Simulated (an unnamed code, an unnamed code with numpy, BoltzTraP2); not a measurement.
# LuF3: band edges, effective masses and transport, part 4 of 4

Aim: where do the bands of LuF3 have their extrema, how heavy are electrons and holes, and what Seebeck coefficient follows?

unnamed code; DFT LDA, scalar-relativistic, plane waves, PAW.

So far, gap on the ground-state mesh (eV): step 2 (a first look on a coarse mesh) 6.43; step 3 (relaxing cell and atoms, k-mesh 9×9×6, smearing width 0.02 eV) 6.44; step 6 (k-mesh 9×9×6, smearing width 0.01 eV, other band count) 6.44. Also electron density-of-states mass at 300 K (m_e): step 7 (Boltzmann transport at constant relaxation time) 0.519.

### Step 8. The same bands in BoltzTraP2

BoltzTraP2 reads the same dense bands, as an independent check.

This step: DFT LDA, scalar-relativistic, plane waves, PAW; rigid bands, constant relaxation time (BoltzTraP2 26.3.1).

Launch:

```
$ btp2 -vv -n 2 interpolate -m 5 -e -0.19 -E 0.19 boltztrap.boltztrap
$ btp2 -vv -n 2 integrate interpolation.bt2 300:801:250
```

Numbers of over 12 decimals in the logs are rounded to 6 here.

What it wrote:

```text
[... loader messages cut ...]
INFO    │ successfully loaded a VASP calculation
INFO    │ Fermi energy: 0.340075
INFO    │ Number of independent second-order linear response tensors: 2
INFO    │ Nvalence (before BANDANA) = 46.0
INFO    │ BANDANA output
INFO    │ 12 0.122736 0.155182 True
INFO    │ 13 0.141687 0.164839 True
INFO    │ 14 0.154128 0.173402 True
INFO    │ 15 0.155899 0.181785 True
INFO    │ 16 0.186936 0.188976 True
INFO    │ 17 0.187596 0.192705 True
INFO    │ 18 0.187734 0.192871 True
INFO    │ 19 0.188679 0.199593 True
INFO    │ 20 0.191219 0.207538 True
INFO    │ 21 0.192453 0.207538 True
INFO    │ 22 0.197582 0.221654 True
INFO    │ 23 0.458497 0.541283 True
INFO    │ 24 0.496008 0.541283 True
INFO    │ 25 0.504389 0.588970 True
INFO    │ Nvalence (after BANDANA chops off low and high lying bands) = 22.0
INFO    │ there are 394 irreducible k points in the input
INFO    │ 1970 irreducible k points have been requested
INFO    │ 12 unique rotations
INFO    │ 23640 total k points in the sphere
INFO    │ 2115 irreducible k points have been generated
INFO    │ the interpolation took 0.407 s
INFO    │ about to save the results to <dir>
INFO    │ saving the results took 0.118 s
INFO    │ successfully loaded a BT2 calculation
INFO    │ Fermi energy: 0.340075
INFO    │ sucessfully loaded interpolation.bt2
INFO    │ rebuilding the bands took 0.58 s
INFO    │ computing the DOS took 0.312 s
INFO    │ smoothing the DOS took 0.000582 s
INFO    │ Temperatures: [300. 550. 800.]
INFO    │ Fermi level from DFT: 0.340075
INFO    │ Refined Fermi level: 0.339963
INFO    │ Intrinsic chemical potential for each T: [0.33996268 0.33996268 0.33996268]
INFO    │ Chemical potentials: [0.146069   0.14654365 0.1470183  0.14749295 0.14796759 0.14844224
INFO    │  ...
INFO    │ computing the FD moments took 0.247 s
INFO    │ trace output file: interpolation.trace
INFO    │ conductivity/seebeck output file: interpolation.condtens
INFO    │ Hall coefficient output file: interpolation.halltens
INFO    │ JSON output file: interpolation.btj
```

Elapsed: 4.8 s, on 2 threads of Arm Neoverse V2, shared host; peak memory 0.51 GiB.

Resolved: 1.6 or more steps of the interpolation mesh to the thermal or Fermi wavevector, and some 400 points in the thermal shell; interpolated between the rows of .condtens and .halltens to the stated doping; y agrees with x. Transport, by row:

```
T (K)  doping (cm^-3, + holes)  mu - E_VBM (eV)  S x (uV/K)  S z (uV/K)  sigma/tau x (1/(Ω m s))  sigma/tau z (1/(Ω m s))  kappa_e/tau x (W/(m K s))  kappa_e/tau z (W/(m K s))  R_H xyz, B along z (cm³/C)  resolved by the mesh
  300                 -1.00e21             7.09       -16.1       -19.9                  4.67e19                  4.34e19                    3.55e14                    3.37e14                    -0.00637                    no
  300                 -3.00e20            6.747       -34.5         -27                  1.54e19                  1.46e19                    1.08e14                    1.06e14                     -0.0207                    no
  300                 -1.00e20            6.591       -69.8       -72.8                  5.32e18                  5.00e18                    3.79e13                    3.37e13                     -0.0634                    no
  300                 -3.00e19            6.503      -137.6      -139.5                  1.65e18                  1.53e18                    1.03e13                    9.12e12                      -0.207                    no
  300                 -1.00e19            6.456      -216.6        -223                  5.51e17                  4.94e17                    3.26e12                    2.83e12                      -0.623                    no
  300                 -1.00e18            6.387      -404.2      -421.2                  5.51e16                  4.68e16                    3.28e11                    2.52e11                       -6.24                    no
  300                  1.00e18            0.135       663.5       671.2                  8.34e15                  2.05e16                    4.62e10                    1.28e11                         4.4                   yes
  300                  1.00e19           0.0751       465.8       473.6                  8.33e16                  2.05e17                    4.64e11                    1.28e12                       0.438                   yes
  300                  3.00e19           0.0458       372.6       380.6                  2.48e17                  6.11e17                    1.39e12                    3.83e12                       0.144                   yes
  300                  1.00e20           0.0116       273.5       282.2                  8.15e17                  2.01e18                    4.58e12                    1.27e13                      0.0413                   yes
  300                  3.00e20          -0.0246       190.3       200.8                  2.34e18                  5.85e18                    1.34e13                    3.75e13                       0.012                   yes
  300                  1.00e21          -0.0769       113.8       127.4                  6.87e18                  1.81e19                    4.03e13                    1.17e14                     0.00215                   yes
  550                 -1.00e21            7.077       -34.3       -38.3                  4.64e19                  4.41e19                    6.30e14                    6.68e14                    -0.00637                   yes
  550                 -3.00e20            6.742         -62       -63.2                  1.52e19                  1.45e19                    1.91e14                    1.83e14                     -0.0208                    no
  550                 -1.00e20             6.58      -118.3      -120.2                  5.34e18                  4.98e18                    6.11e13                    5.77e13                     -0.0623                    no
  550                 -3.00e19            6.477      -202.7        -205                  1.63e18                  1.51e18                    1.73e13                    1.61e13                      -0.207                   yes
  550                 -1.00e19            6.412      -290.9      -294.7                  5.46e17                  4.99e17                    5.65e12                    5.14e12                      -0.622                   yes
  550                 -1.00e18            6.296        -486      -491.3                  5.47e16                  4.95e16                    5.59e11                    5.00e11                       -6.22                   yes
  550                  1.00e18           0.3021       757.6       774.6                  6.38e15                  1.72e16                    5.84e10                    1.72e11                        2.89                   yes
  550                  1.00e19           0.1928       559.5       576.5                  6.37e16                  1.72e17                    5.85e11                    1.73e12                       0.288                   yes
  550                  3.00e19           0.1403       465.3       482.4                  1.91e17                  5.15e17                    1.75e12                    5.18e12                       0.095                   yes
  550                  1.00e20           0.0817       363.1       380.3                  6.28e17                  1.70e18                    5.80e12                    1.71e13                      0.0274                   yes
  550                  3.00e20           0.0256       272.7       290.1                  1.83e18                  5.02e18                    1.71e13                    5.04e13                     0.00816                   yes
  550                  1.00e21          -0.0442       181.3       198.9                  5.56e18                  1.58e19                    5.40e13                    1.58e14                     0.00157                   yes
  800                 -1.00e21            7.051       -52.1       -66.6                  4.41e19                  4.34e19                    8.56e14                    1.06e15                    -0.00662                   yes
  800                 -3.00e20            6.732       -89.6       -91.7                  1.50e19                  1.44e19                    2.67e14                    2.60e14                     -0.0209                   yes
  800                 -1.00e20             6.56      -155.9      -158.6                  5.26e18                  4.94e18                    8.41e13                    8.03e13                     -0.0623                    no
  800                 -3.00e19            6.439      -247.6      -250.5                  1.60e18                  1.49e18                    2.42e13                    2.29e13                      -0.208                   yes
  800                 -1.00e19            6.352      -338.5      -341.9                  5.37e17                  4.97e17                    7.97e12                    7.47e12                      -0.623                   yes
  800                 -1.00e18            6.188      -535.1      -538.8                  5.38e16                  4.96e16                    7.91e11                    7.36e11                       -6.23                   yes
  800                  1.00e18           0.4931       818.1       830.9                  4.92e15                  1.42e16                    6.08e10                    1.69e11                        1.75                   yes
  800                  1.00e19           0.3342       619.8       632.7                  4.92e16                  1.42e17                    6.09e11                    1.69e12                       0.174                   yes
  800                  3.00e19           0.2582       525.4       538.2                  1.47e17                  4.25e17                    1.82e12                    5.05e12                      0.0575                   yes
  800                  1.00e20           0.1743       422.5       435.1                  4.87e17                  1.41e18                    6.05e12                    1.68e13                      0.0166                   yes
  800                  3.00e20            0.096         330       342.3                  1.43e18                  4.18e18                    1.79e13                    4.95e13                     0.00489                   yes
  800                  1.00e21           0.0046       233.3       244.2                  4.48e18                  1.34e19                    5.74e13                    1.57e14                     8.71e-4                   yes
```

Where its mesh resolves the carriers it lies within 2 µV/K of the own sums, in the mean over directions.

### Step 9. Transport again, with the gap or the interpolation changed

Another number of star functions tests whether the interpolation has settled.

This step: DFT LDA, scalar-relativistic, plane waves, PAW (unnamed code with numpy post-processing).

This step gave:

```
electron density-of-states mass at 300 K : 0.524 m_e, all valleys; rough where light
```

Mean of the diagonal. The Seebeck coefficient by n-type doping:

```
n-type doping (cm^-3)  300 K (μV/K)  600 K (μV/K)  900 K (μV/K)
               1.0e17          -607          -696          -749
               1.0e18          -409          -498          -551
               3.0e18          -316          -403          -457
               1.0e19          -217          -302          -354
               3.0e19             -          -212          -263
               1.0e20         -69.7          -126          -170
               3.0e20         -35.3         -69.2          -102
               1.0e21         -17.6         -39.9         -65.5
```

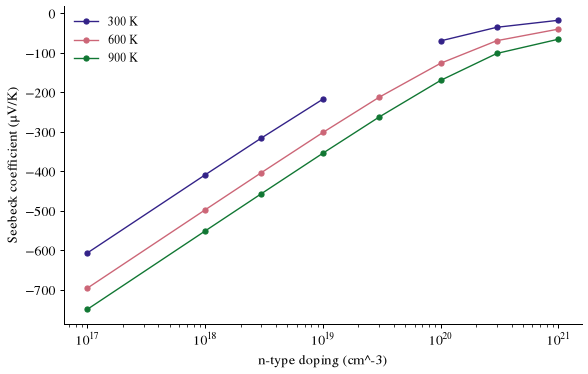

Seebeck coefficient against n-type doping.

Mean of the diagonal. The Seebeck coefficient by p-type doping:

```
p-type doping (cm^-3)  300 K (μV/K)  600 K (μV/K)  900 K (μV/K)
               1.0e17           865           976          1039
               1.0e18           667           778           841
               3.0e18           572           683           746
               1.0e19           469           580           643
               3.0e19           376           485           548
               1.0e20           277           383           445
               3.0e20           194           292           352
               1.0e21           119           199           253
```

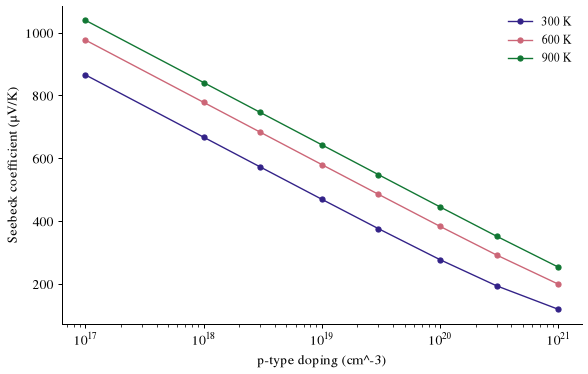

Seebeck coefficient against p-type doping.

Settings: bands on 18×18×12 points, 918 star functions (2 a point), sums on 70×70×50; no shift of the gap.

For p-type 1e18 cm⁻³ at 900 K the Seebeck coefficient goes from 841 to 841 µV/K.

### Step 10. Summary of results

```yaml
gap: 6.445 eV, indirect
valence_band_maximum: K
conduction_band_minimum: Γ
electron_masses_m: 0.503, 0.503, 0.533
hole_masses_m: 1.1, 2.56, 2.57
hole_valleys: 2
seebeck_coefficient_at_300_k_n_type_1e19_cm_minus3_x_y_z: -218, -218, -216 µV/K
seebeck_coefficient_at_300_k_p_type_1e19_cm_minus3_x_y_z: 466, 466, 476 µV/K
```

LuF3 has an indirect gap of 6.44 eV at this level, from K to Γ, with conductivity masses of 0.51 mₑ (from the curvature) for electrons and 1.8 mₑ for holes. The conduction valley is nearly isotropic. At 1e20 cm⁻³ and 300 K the power factor over τ is larger for holes, by a factor of 3.7; equal relaxation times are assumed, which favours heavy bands. BoltzTraP2 and the finer own interpolation differ by 1 µV/K in the median over 6 shared points, 1 at most. Between 1e17 and 1e18 cm⁻³ the Seebeck coefficient of holes falls by 198 µV/K, the (k/e) ln 10 = 198 µV/K a decade of a non-degenerate gas. Holes in wide-gap halides tend to trap themselves and hop, and such crystals are hard to dope, so the p-type rows are formal. Semilocal functionals usually give gaps that are too small, and light masses that are too light along with them. Spin–orbit coupling is left out, which can shift and split bands of the heavier elements. Heavy hole masses rest on level differences of a few meV, which the changing plane-wave count disturbs at this cutoff; they can be off by a quarter.

[Launcher and loader lines and one remark on files are left out of these logs.]

[Logs are printed without paths, hosts, clocks, repeated set-up lines and the standing remarks that a program may print on its own settings, such as how far it seeks lower states.]

[Hosts, paths, dates, database ids (printed as entryN), source tags and the programs' standing remarks are cut or masked in the printed files.]
